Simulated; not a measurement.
# Bond lengths in HgSe₀.₆₈₈S₀.₃₁₂

A zinc-blende alloy, HgSe₀.₆₈₈S₀.₃₁₂, in a cell of 32 atoms, relaxed to a mean lattice constant of 6.176 Å. Calculated with the PBE functional (a plane-wave cutoff of 420 eV and 4 × 2 × 2 k-points). The mixed sites were filled at random, and cell and atoms were relaxed.

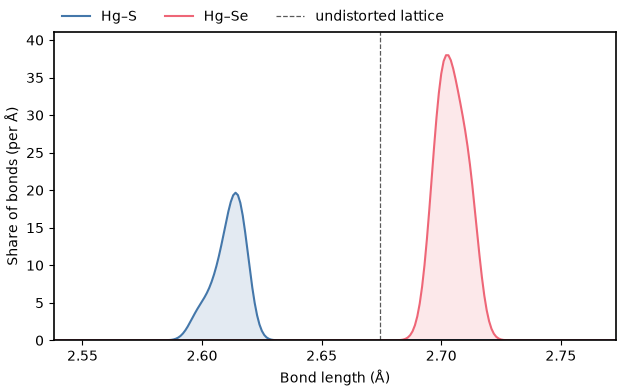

Hg–S bonds average 2.611 Å and Hg–Se bonds 2.704 Å. On the undistorted lattice of this size all of them would measure 2.674 Å (dashed). X-ray diffraction sees that mean lattice; the bonds keep much of their own lengths by bending the angles. The curves are smoothed by 0.004 Å.

Measured cost: 5 min on 8 threads of Arm Neoverse V1, shared host (cell relaxation, PBE, Hg16Se11S5, 32 atoms, k-mesh 4×2×2, cutoff 420 eV).
